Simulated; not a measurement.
Run report: CH4BrClSi, single-point calculation

System: CH4BrClSi.
Method: RKS wB97M-V/def2-TZVPP.

The geometry comes from this level: PBE0-D4/def2-TZVP.

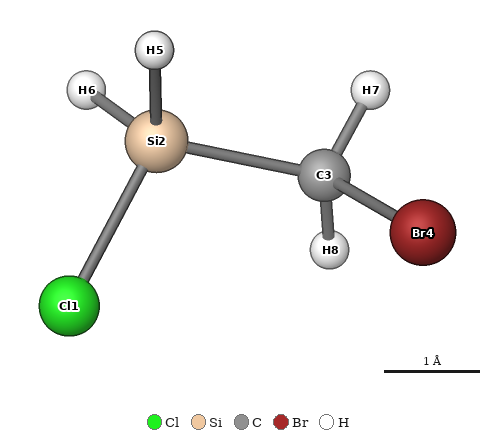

**Figure 1.** The structure as given in the input (ball-and-stick view, seen at a tilt; atoms are numbered from 1 in the order of the input). Bond lengths as drawn: Br–C 1.94 Å, Cl–Si 2.05 Å, C–H 1.09 Å, C–Si 1.87 Å and H–Si 1.48 Å.

## The input
```yaml
crystal:
  periodic: [false, false, false]
  atoms:
    - {symbol: Cl, position_ang: [-2.353460, -0.166095, 0.490025]}
    - {symbol: Si, position_ang: [-0.651268, 0.412680, -0.490813]}
    - {symbol: C, position_ang: [0.827080, -0.479490, 0.229714]}
    - {symbol: Br, position_ang: [1.125217, 0.070709, 2.067140]}
    - {symbol: H, position_ang: [-0.487711, 1.875330, -0.346369]}
    - {symbol: H, position_ang: [-0.794544, 0.032187, -1.918207]}
    - {symbol: H, position_ang: [1.735955, -0.242188, -0.324690]}
    - {symbol: H, position_ang: [0.690829, -1.560334, 0.237400]}
basis:
  gaussian: {orbitals: def2-TZVPP}
hamiltonian: {xc: {name: wB97M-V}}
scf: {lower_state_search: full}
```

Machine: 4 threads of Arm Neoverse V1, 23 GiB of memory available, shared host.

Run as:
```bash
dft run in.yaml --threads 4 --pin off --events-out ev --progress --plain --max-ram 10444MiB
```

## The program's output
```
Functional definition: wB97M-V
  name "wB97M-V"
  cite "Mardirossian & Head-Gordon, J. Chem. Phys. 144, 214110 (2016) doi:10.1063/1.4952647"
  cite "Becke, J. Chem. Phys. 107, 8554 (1997) doi:10.1063/1.475007"
  cite "Vydrov & Van Voorhis, J. Chem. Phys. 133, 244103 (2010) doi:10.1063/1.3521275"
  # Of w^i u^j: cxij and so on, Table III.
  parameter omega = 0.3/bohr
  parameter cx = 0.15
  parameter cx01 = 1.007
  parameter cx10 = 0.259
  parameter css00 = 0.443
  parameter css04 = -1.437
  parameter css10 = -4.535
  parameter css20 = -3.390
  parameter css43 = 4.278
  parameter cos00 = 1.000
  parameter cos10 = 1.358
  parameter cos20 = 2.924
  parameter cos21 = -8.812
  parameter cos60 = -1.390
  parameter cos61 = 9.142
  parameter b = 6.0
  parameter c = 0.01
  gx(w, u) = 1 - cx + cx01*u + cx10*w
  gss(w, u) = css00 + css04*u^4 + css10*w + css20*w^2 + css43*w^4*u^3
  gos(w, u) = cos00 + cos10*w + (cos20 + cos21*u)*w^2 + (cos60 + cos61*u)*w^6
  exchange = spin_sum(e_x_unif_sr(omega)*gx(b97_w, b97_u_x)) + cx*exact_x_sr(omega) + exact_x_lr(omega)
  correlation = spin_sum(e_c_pw_mod_same_spin*gss(b97_w, b97_u_same))
      + integral(e_c_pw_mod_opposite_spin*gos(b97_w_opposite, b97_u_opposite)) + vv10(b, c)
1425 factors; their error is unknown
268 factors; integrals over basis functions are off by at most 3.5e-5 eV
mean field evaluation 1: about -91543.8798 eV, gradient 2.6e1 eV
mean field evaluation 2: about -91544.5317 eV, gradient 2.0e1 eV
mean field evaluation 4: about -91545.3806 eV, gradient 9.6e-1 eV
mean field evaluation 8: about -91545.6544 eV, gradient 3.8e-1 eV
mean field evaluation 16: about -91545.6546 eV, gradient 8.7e-5 eV
mean field -91545.65459463 eV, -3364.2407544794 hartree, gradient 8.7e-5 eV, S^2 0.000000; 0 other end points of the search recorded, 0 dependent functions left out
reference -91545.65464073 eV, -3364.2407561733 hartree; 38, 38 occupied and 181, 181 virtual orbitals, 1425 factors
Total energy: -91545.65464073 eV, -3364.2407561733 hartree
```

## Summary

- outcome: converged
- total energy: −91545.6546 eV
- SCF solution under orbital rotations: stable
- wall time: 9.5 s (CPU time 36 s)
- peak memory: 0.69 GiB
